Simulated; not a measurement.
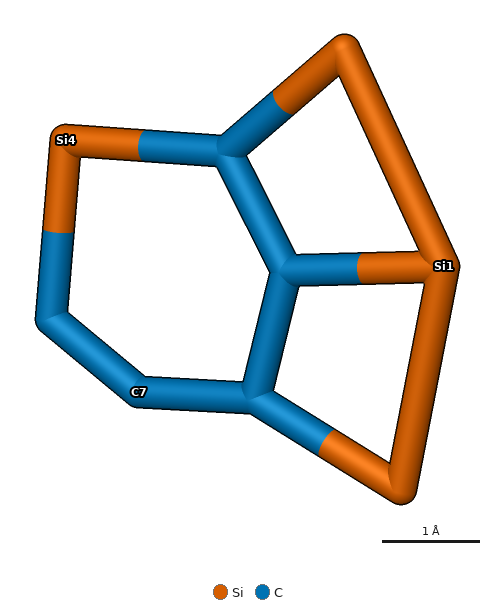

**Figure 1.** The starting structure (stick view, seen at a tilt; atoms are numbered from 1 in the order of the input).

## Geometry relaxation, with input and output: C5Si4

The run: geometry relaxation of C5Si4. Method and program: RKS PBE0-D4/def2-SVP.

The geometry: GFN2-xTB start. Figures and captions count atoms from 1; the log counts them from 0 in places.

The program's output
```
Functional definition: PBE0
  name "PBE0"
  cite "Adamo & Barone, J. Chem. Phys. 110, 6158 (1999) doi:10.1063/1.478522"
  cite "Perdew, Burke & Ernzerhof, Phys. Rev. Lett. 77, 3865 (1996) doi:10.1103/PhysRevLett.77.3865"
  parent pbe
  parameter a = 0.25
  parameter kappa = 0.804
  parameter beta = 0.06672455060314922
  exchange = (1 - a)*pbe_x(kappa = kappa, mu = beta*pi^2/3) + a*exact_x
  correlation = pbe_c(beta = beta)
these checks for a lower state are left out or cut short: stability, starts, cluster_reference, orbital_swaps, neighbouring_geometries, increment
1533 factors; integrals over basis functions are off by at most 2.5e-4 eV
mean field evaluation 1: about -36636.1240 eV, gradient 7.4e1 eV
mean field evaluation 2: about -36372.2425 eV, gradient 2.5e2 eV
mean field evaluation 4: about -36627.2817 eV, gradient 7.2e1 eV
mean field evaluation 8: about -36653.3040 eV, gradient 1.6e0 eV
mean field evaluation 16: about -36653.3410 eV, gradient 2.9e-3 eV
mean field -36653.34101428 eV, -1346.9854377481 hartree, gradient 6.4e-6 eV, S^2 0.000000; 0 other end points of the search recorded, 0 dependent functions left out
the calculation of the forces begins
reference -36653.34104322 eV, -1346.9854388114 hartree; 43, 43 occupied and 99, 99 virtual orbitals, 1533 factors
relax step   1: F+E_penalty+E_count = -36653.89308151 eV  Δ(F+E_penalty+E_count) = +0.000e0 eV  max|allowed force component| = 1.423e0 eV/Å  Δτ_max = 0.0000 Å  (23 SCF iters, accepted)
these checks for a lower state are left out or cut short: stability, starts, cluster_reference, orbital_swaps, neighbouring_geometries, increment
1533 factors; integrals over basis functions are off by at most 2.5e-4 eV
mean field evaluation 32: about -36653.5518 eV, gradient 1.1e-3 eV
mean field -36653.55182566 eV, -1346.9931849234 hartree, gradient 1.9e-6 eV, S^2 0.000000; 0 other end points of the search recorded, 0 dependent functions left out
[... from here on the field's lines of each further geometry are left out, up to the last ...]
relax step   2: F+E_penalty+E_count = -36654.10267610 eV  Δ(F+E_penalty+E_count) = -2.096e-1 eV  max|allowed force component| = 4.791e-1 eV/Å  Δτ_max = 0.0936 Å  (25 SCF iters, accepted)
relax step   3: F+E_penalty+E_count = -36654.15236419 eV  Δ(F+E_penalty+E_count) = -4.969e-2 eV  max|allowed force component| = 1.834e-1 eV/Å  Δτ_max = 0.0747 Å  (25 SCF iters, accepted)
relax step   4: F+E_penalty+E_count = -36654.20647400 eV  Δ(F+E_penalty+E_count) = -5.411e-2 eV  max|allowed force component| = 4.760e-1 eV/Å  Δτ_max = 0.1511 Å  (29 SCF iters, accepted)
relax step   5: F+E_penalty+E_count = -36654.27967343 eV  Δ(F+E_penalty+E_count) = -7.320e-2 eV  max|allowed force component| = 1.038e0 eV/Å  Δτ_max = 0.1949 Å  (29 SCF iters, accepted)
relax step   6: F+E_penalty+E_count = -36654.35610785 eV  Δ(F+E_penalty+E_count) = -7.643e-2 eV  max|allowed force component| = 8.391e-1 eV/Å  Δτ_max = 0.1251 Å  (25 SCF iters, accepted)
relax step   7: F+E_penalty+E_count = -36654.42873572 eV  Δ(F+E_penalty+E_count) = -7.263e-2 eV  max|allowed force component| = 3.303e-1 eV/Å  Δτ_max = 0.1551 Å  (24 SCF iters, accepted)
relax step   8: F+E_penalty+E_count = -36654.42367498 eV  Δ(F+E_penalty+E_count) = +5.061e-3 eV  max|allowed force component| = 4.812e-1 eV/Å  Δτ_max = 0.2000 Å  (27 SCF iters, rejected (line search))
relax step   9: F+E_penalty+E_count = -36654.44711743 eV  Δ(F+E_penalty+E_count) = -1.838e-2 eV  max|allowed force component| = 9.411e-2 eV/Å  Δτ_max = 0.0872 Å  (24 SCF iters, accepted)
relax step  10: F+E_penalty+E_count = -36654.44950885 eV  Δ(F+E_penalty+E_count) = -2.391e-3 eV  max|allowed force component| = 9.601e-2 eV/Å  Δτ_max = 0.0533 Å  (24 SCF iters, accepted)
relax step  11: F+E_penalty+E_count = -36654.45161019 eV  Δ(F+E_penalty+E_count) = -2.101e-3 eV  max|allowed force component| = 6.277e-2 eV/Å  Δτ_max = 0.0484 Å  (24 SCF iters, accepted)
the calculation of the forces begins
reference -36653.88491706 eV, -1347.0054258063 hartree; 43, 43 occupied and 99, 99 virtual orbitals, 1533 factors
relax step  12: F+E_penalty+E_count = -36654.45234721 eV  Δ(F+E_penalty+E_count) = -7.370e-4 eV  max|allowed force component| = 2.969e-2 eV/Å  Δτ_max = 0.0151 Å  (26 SCF iters, accepted)
these checks for a lower state are left out or cut short: stability, starts, cluster_reference, orbital_swaps, neighbouring_geometries, increment
1533 factors; integrals over basis functions are off by at most 2.9e-4 eV
mean field -36653.88500377 eV, -1347.0054289928 hartree, gradient 2.0e-6 eV, S^2 0.000000; 0 other end points of the search recorded, 0 dependent functions left out
the calculation of the forces begins
reference -36653.88503216 eV, -1347.0054300361 hartree; 43, 43 occupied and 99, 99 virtual orbitals, 1533 factors
relax step  13: F+E_penalty+E_count = -36654.45244759 eV  Δ(F+E_penalty+E_count) = -1.004e-4 eV  max|allowed force component| = 1.481e-2 eV/Å  Δτ_max = 0.0032 Å  (18 SCF iters, accepted)
```

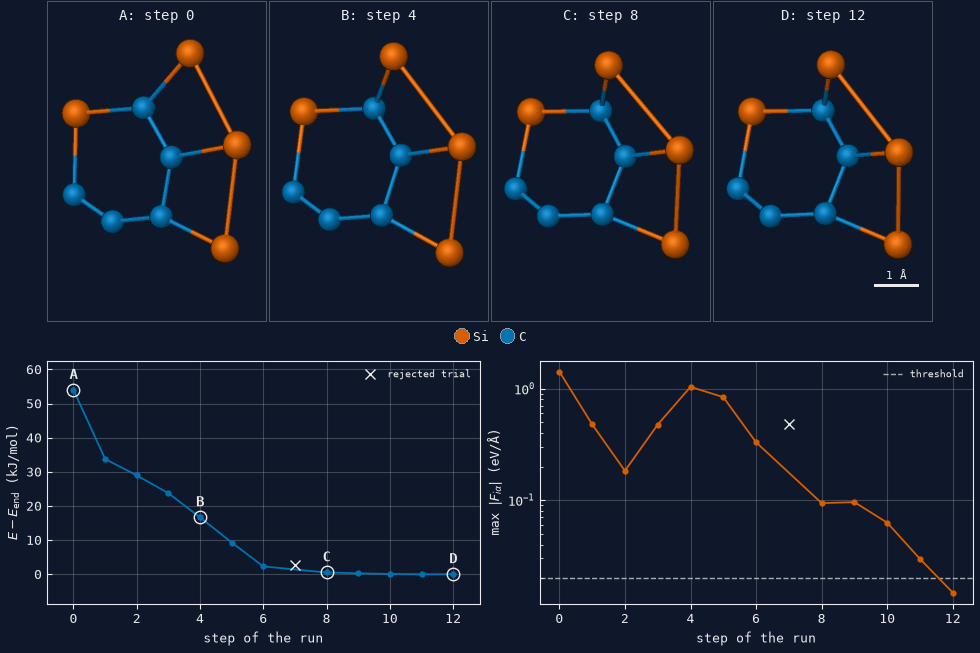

**Figure 2.** Frames of the relaxation (ball-and-stick view, seen at a tilt) above the curves, on which the letters mark them (the first geometry is step 0 here and step 1 in the log).

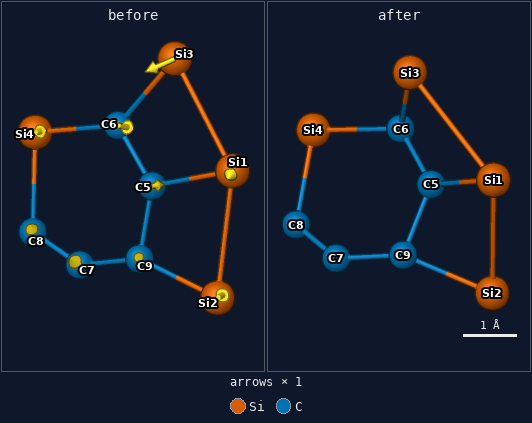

**Figure 3.** Before (left) and after (right) the relaxation, at one scale (ball-and-stick view, seen at a tilt). The yellow arrows give the displacements, at true length. After 12 geometry steps the energy has fallen by 54.0 kJ/mol. The largest force component goes from 1.4 to 0.015 eV/Å. The line search rejected the trial step at point 7 (counted from 0) and went back. Si3 moves most after the best rigid fit: 0.65 Å. Largest moves by element: Si 0.65 Å, C 0.54 Å. Among the contacts that change: Si1–Si3 2.461 → 2.700 Å, Si3–C6 1.882 → 1.794 Å, C5–C6 1.388 → 1.426 Å, C5–C9 1.410 → 1.446 Å. Among the angles that change: Si3–C6–Si4 141.6° → 119.6°, Si2–Si1–Si3 139.5° → 120.6°, Si1–C5–C6 115.8° → 129.9°. (Atoms are counted from 1 in the order of the input.)

```
Total energy: -36654.45247598 eV, -1347.0262832120 hartree
Atom 0 at     1.204918     0.061599     2.145566 Å, force    -0.002901     0.001471    -0.003848 eV/Å
Atom 1 at    -1.038033     1.010866     2.236939 Å, force     0.004086    -0.001256    -0.002797 eV/Å
Atom 2 at     2.031275    -1.307212    -0.029614 Å, force     0.005183     0.000177     0.003011 eV/Å
Atom 3 at    -0.290372    -1.137557    -2.223241 Å, force    -0.002109    -0.000162    -0.004661 eV/Å
Atom 4 at     0.145939    -0.251939     0.605629 Å, force     0.005188    -0.014813    -0.009107 eV/Å
Atom 5 at     0.278508    -1.246282    -0.407828 Å, force    -0.006942     0.005811     0.005570 eV/Å
Atom 6 at    -0.851250     1.230515    -0.858541 Å, force    -0.005685     0.012544     0.003045 eV/Å
Atom 7 at    -0.960893     0.615558    -1.942359 Å, force     0.009843    -0.011189     0.006278 eV/Å
Atom 8 at    -0.520081     1.024462     0.473449 Å, force    -0.006665     0.007417     0.002508 eV/Å
Dipole moment:     0.289857     0.003989     0.688150 e Å
Checks for a lower state left out: stability, starts, cluster_reference, orbital_swaps, neighbouring_geometries, increment
```

Trajectory as extended XYZ (Å, eV, eV/Å), 13 frames, from step=1 to step=13
```
9
Properties=species:S:1:pos:R:3:forces:R:3 step=1 energy=-36653.89308
Si    1.0697   -0.2646    2.0907    0.1046   0.1042   0.6647
Si   -0.6911    1.4178    2.2687   -0.6460   0.5269  -0.1286
Si    2.0692   -1.7575    0.4092   -0.0945  -0.1936  -1.0107
Si   -0.0509   -0.8504   -2.3265    0.2200  -0.5341  -0.7615
C     0.2496   -0.0691    0.4225    1.1102  -0.5513   1.4232
C     0.6974   -0.9250   -0.5737    0.1636  -0.4053  -0.4801
C    -1.3035    0.9966   -0.7985   -0.0779   0.0725  -0.1470
C    -1.2989    0.5192   -1.9577   -0.1200   0.1434   0.1173
C    -0.7416    0.9331    0.4653   -0.6599   0.8372   0.3226
9
Properties=species:S:1:pos:R:3:forces:R:3 step=2 energy=-36654.10268
Si    1.0722   -0.2627    2.1386    0.0457   0.0562   0.3105
Si   -0.7529    1.4690    2.2783   -0.2181   0.1201  -0.1231
Si    2.0760   -1.7644    0.3162   -0.2241   0.1029  -0.4652
Si   -0.0473   -0.8875   -2.3635   -0.0195  -0.0647  -0.1117
C     0.2638   -0.0766    0.4623    0.4791  -0.3763   0.3812
C     0.6733   -0.9243   -0.5835    0.1879  -0.2025   0.0373
C    -1.2775    0.9947   -0.7900   -0.1352   0.1022  -0.2238
C    -1.2739    0.5038   -1.9458    0.0577   0.0517   0.2512
C    -0.7336    0.9480    0.4874   -0.1735   0.2103  -0.0564
9
Properties=species:S:1:pos:R:3:forces:R:3 step=3 energy=-36654.15236
Si    1.0738   -0.2600    2.1793    0.0033   0.0509   0.1104
Si   -0.8006    1.4837    2.2691   -0.0406  -0.0632  -0.0557
Si    2.0956   -1.7437    0.2471   -0.1257   0.1538  -0.1182
Si   -0.0678   -0.9131   -2.3614   -0.0717   0.0441   0.0373
C     0.2728   -0.0980    0.4902   -0.0238  -0.0489  -0.0990
C     0.6514   -0.9455   -0.5764    0.0464  -0.0937   0.1498
C    -1.2526    1.0114   -0.7942   -0.0502   0.1731   0.1106
C    -1.2555    0.5107   -1.9409    0.0789  -0.1085  -0.0915
C    -0.7173    0.9545    0.4870    0.1834  -0.1076  -0.0437
9
Properties=species:S:1:pos:R:3:forces:R:3 step=4 energy=-36654.20647
Si    1.0973   -0.2275    2.1931   -0.0417   0.0346  -0.0918
Si   -0.8702    1.4326    2.2742    0.0486  -0.2420  -0.1722
Si    2.1624   -1.6309    0.1719   -0.4760   0.3577  -0.0867
Si   -0.1424   -0.9858   -2.3313   -0.0770   0.0896   0.0955
C     0.2351   -0.1541    0.5191   -0.0364   0.0313  -0.0335
C     0.5577   -1.0415   -0.5361    0.2155  -0.1496   0.2170
C    -1.1755    1.0728   -0.8139    0.0739   0.0946   0.0403
C    -1.1827    0.5659   -1.9587    0.0654  -0.1597  -0.0224
C    -0.6817    0.9685    0.4818    0.2276  -0.0564   0.0538
9
Properties=species:S:1:pos:R:3:forces:R:3 step=5 energy=-36654.27967
Si    1.1253   -0.1936    2.1989   -0.1012   0.0564  -0.2135
Si   -0.9490    1.3304    2.2678    0.2410  -0.3512  -0.3529
Si    2.1915   -1.4580    0.0869   -1.0377   0.3770  -0.0858
Si   -0.2262   -1.0705   -2.2865   -0.1120   0.2078   0.1502
C     0.1982   -0.2087    0.5509   -0.0157   0.1968   0.0365
C     0.4398   -1.1572   -0.4789    0.5695   0.1001   0.2397
C    -1.0695    1.1431   -0.8375    0.2966  -0.0335   0.0052
C    -1.0995    0.6105   -1.9716    0.0920  -0.3019   0.0711
C    -0.6105    1.0040    0.4701    0.0675  -0.2515   0.1495
9
Properties=species:S:1:pos:R:3:forces:R:3 step=6 energy=-36654.35611
Si    1.1565   -0.1600    2.1982   -0.1825   0.0914  -0.1684
Si   -0.9874    1.2380    2.2538    0.2968  -0.3169  -0.2764
Si    2.1510   -1.3481    0.0431   -0.8391   0.2059  -0.0680
Si   -0.2762   -1.1196   -2.2564   -0.0909   0.2378   0.1202
C     0.1847   -0.2289    0.5734   -0.1138   0.2727  -0.0552
C     0.3759   -1.1999   -0.4509    0.5103   0.1985   0.2510
C    -0.9923    1.1769   -0.8526    0.2874  -0.1124   0.0487
C    -1.0396    0.6216   -1.9760    0.0736  -0.2658   0.1528
C    -0.5727    1.0199    0.4674    0.0583  -0.3112  -0.0044
9
Properties=species:S:1:pos:R:3:forces:R:3 step=7 energy=-36654.42874
Si    1.1826   -0.1108    2.1952   -0.0445   0.0884   0.0315
Si   -0.9933    1.0929    2.2257    0.0430  -0.0655  -0.0421
Si    2.0529   -1.2313    0.0148    0.2429  -0.1155  -0.0807
Si   -0.2996   -1.1498   -2.2273   -0.0419   0.0056  -0.0201
C     0.1736   -0.2306    0.5945   -0.3303   0.2154  -0.2043
C     0.3052   -1.2236   -0.4214   -0.0459   0.1416   0.1832
C    -0.9046    1.2034   -0.8707    0.1805  -0.0506  -0.0072
C    -0.9997    0.5995   -1.9667    0.0067   0.0560   0.2728
C    -0.5170    1.0503    0.4559   -0.0105  -0.2755  -0.1332
9
Properties=species:S:1:pos:R:3:forces:R:3 step=8 energy=-36654.42367 accepted=F
Si    1.2595    0.0565    2.1171   -0.4812   0.1124   0.1145
Si   -1.0594    0.9510    2.2255    0.3052   0.0263  -0.1005
Si    2.0347   -1.3236    0.0099   -0.0863   0.0094  -0.1792
Si   -0.3197   -1.1504   -2.1995    0.0393   0.0255  -0.0591
C     0.1351   -0.2297    0.6086    0.1900   0.2637   0.0773
C     0.2805   -1.2261   -0.3945    0.0052  -0.1616  -0.0870
C    -0.8511    1.2404   -0.8712   -0.0484   0.0419   0.0867
C    -0.9443    0.6316   -1.9595    0.0005  -0.1285  -0.0604
C    -0.5354    1.0503    0.4636    0.0756  -0.1891   0.2076
9
Properties=species:S:1:pos:R:3:forces:R:3 step=9 energy=-36654.44712
Si    1.1899   -0.0275    2.1707    0.0657   0.0233  -0.0025
Si   -1.0217    1.0251    2.2235   -0.0835   0.0294   0.0723
Si    2.0574   -1.2706   -0.0181   -0.0862   0.0049   0.0202
Si   -0.3184   -1.1572   -2.2081    0.0283   0.0121  -0.0200
C     0.1539   -0.2267    0.5992    0.0227   0.0197   0.0217
C     0.2965   -1.2248   -0.4044    0.0098  -0.0385  -0.0515
C    -0.8630    1.2244   -0.8699   -0.0395   0.0831  -0.0255
C    -0.9707    0.6096   -1.9543   -0.0026  -0.0399   0.0100
C    -0.5239    1.0476    0.4613    0.0853  -0.0941  -0.0248
9
Properties=species:S:1:pos:R:3:forces:R:3 step=10 energy=-36654.44951
Si    1.2126    0.0169    2.1519   -0.0960   0.0448   0.0165
Si   -1.0316    1.0069    2.2312    0.0515   0.0111  -0.0319
Si    2.0406   -1.3024   -0.0104   -0.0209   0.0068  -0.0352
Si   -0.2961   -1.1446   -2.2185   -0.0003   0.0314   0.0344
C     0.1481   -0.2301    0.6008    0.0468  -0.0051   0.0524
C     0.2861   -1.2296   -0.4038    0.0015  -0.0405  -0.0694
C    -0.8610    1.2284   -0.8667   -0.0547   0.0766  -0.0186
C    -0.9727    0.6112   -1.9490    0.0237  -0.0627  -0.0288
C    -0.5260    1.0432    0.4644    0.0484  -0.0624   0.0807
9
Properties=species:S:1:pos:R:3:forces:R:3 step=11 energy=-36654.45161
Si    1.2062    0.0646    2.1457    0.0118  -0.0033  -0.0111
Si   -1.0415    0.9951    2.2342    0.0114   0.0268  -0.0318
Si    2.0312   -1.3116   -0.0330   -0.0608   0.0159   0.0161
Si   -0.2897   -1.1395   -2.2170   -0.0180   0.0005  -0.0383
C     0.1463   -0.2444    0.6051    0.0368  -0.0628   0.0190
C     0.2747   -1.2450   -0.4031    0.0514   0.0291   0.0176
C    -0.8485    1.2337   -0.8610   -0.0086   0.0102  -0.0244
C    -0.9630    0.6144   -1.9423    0.0176   0.0050   0.0373
C    -0.5158    1.0328    0.4714   -0.0418  -0.0213   0.0156
9
Properties=species:S:1:pos:R:3:forces:R:3 step=12 energy=-36654.45235
Si    1.2043    0.0587    2.1469    0.0117  -0.0005   0.0002
Si   -1.0369    1.0095    2.2348   -0.0129   0.0071   0.0226
Si    2.0319   -1.3076   -0.0286   -0.0037   0.0026   0.0035
Si   -0.2895   -1.1373   -2.2226   -0.0053   0.0005  -0.0063
C     0.1461   -0.2501    0.6058    0.0146  -0.0256  -0.0208
C     0.2788   -1.2448   -0.4074   -0.0008   0.0041   0.0108
C    -0.8522    1.2302   -0.8591    0.0006   0.0124   0.0002
C    -0.9640    0.6148   -1.9426    0.0135  -0.0056   0.0195
C    -0.5185    1.0266    0.4728   -0.0178   0.0051  -0.0297
9
Properties=species:S:1:pos:R:3:forces:R:3 step=13 energy=-36654.45245
Si    1.2049    0.0616    2.1456   -0.0029   0.0015  -0.0038
Si   -1.0380    1.0109    2.2369    0.0041  -0.0013  -0.0028
Si    2.0313   -1.3072   -0.0296    0.0052   0.0002   0.0030
Si   -0.2904   -1.1376   -2.2232   -0.0021  -0.0002  -0.0047
C     0.1459   -0.2519    0.6056    0.0052  -0.0148  -0.0091
C     0.2785   -1.2463   -0.4078   -0.0069   0.0058   0.0056
C    -0.8512    1.2305   -0.8585   -0.0057   0.0125   0.0030
C    -0.9609    0.6156   -1.9424    0.0098  -0.0112   0.0063
C    -0.5201    1.0245    0.4734   -0.0067   0.0074   0.0025
```

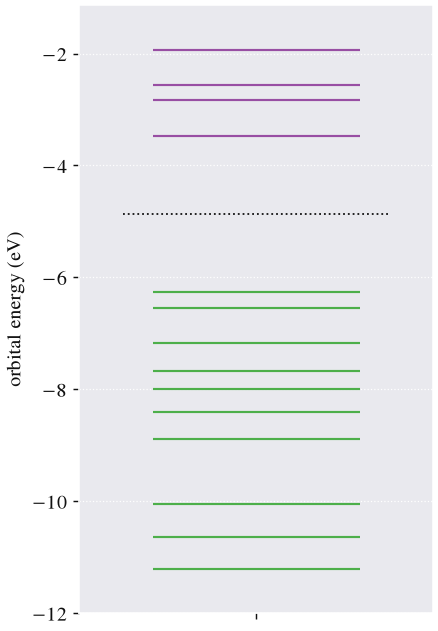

**Figure 4.** Orbital energies near the frontier; the dotted line parts filled from empty levels, and levels within 0.02 eV of each other stand side by side. Highest filled −6.27 eV, lowest empty −3.47 eV, 2.80 eV apart.

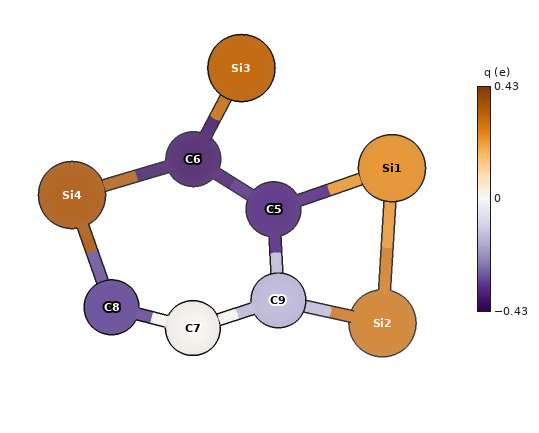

**Figure 5.** Mulliken charges, as the colour of each atom (ball-and-stick view, seen on its broad side; atoms are numbered from 1 in the order of the input; Mulliken charges depend strongly on the basis). By element: Si +0.24 to +0.36 and C −0.41 to +0.01 e.

This output came from the following input.

The input
```yaml
crystal:
  periodic: [false, false, false]
  atoms:
    - {symbol: Si, position_ang: [1.069750, -0.264610, 2.090690]}
    - {symbol: Si, position_ang: [-0.691100, 1.417750, 2.268680]}
    - {symbol: Si, position_ang: [2.069210, -1.757480, 0.409230]}
    - {symbol: Si, position_ang: [-0.050860, -0.850370, -2.326460]}
    - {symbol: C, position_ang: [0.249640, -0.069140, 0.422520]}
    - {symbol: C, position_ang: [0.697430, -0.925030, -0.573670]}
    - {symbol: C, position_ang: [-1.303540, 0.996550, -0.798530]}
    - {symbol: C, position_ang: [-1.298900, 0.519250, -1.957740]}
    - {symbol: C, position_ang: [-0.741620, 0.933090, 0.465280]}
basis:
  gaussian: {orbitals: def2-SVP}
hamiltonian: {xc: pbe0, dispersion: d4}
scf: {lower_state_search: "off"}
output: {orbitals: {seedname: orbitals}}
relax: {f_tol: 0.02, max_steps: 100}
```

Launch command:
```bash
dft run in.yaml --threads 4 --pin off --events-out ev --progress --plain --max-ram 4787MiB
```

Key numbers

| quantity | value |
| --- | --- |
| outcome | converged |
| total energy | −36654.4525 eV |
| mean-field energy | −36653.8850 eV |
| dispersion energy | −0.5674 eV |
| HOMO | −6.27 eV |
| LUMO | −3.47 eV |
| largest force (length of the vector) at the end | 0.018 eV/Å |
| dipole moment | 3.59 D |
| hardware | 4 threads of Intel Xeon, 63 GiB of memory available, shared host |
| wall time | 40 s (CPU time 2.4 min) |
| peak memory | 0.44 GiB |
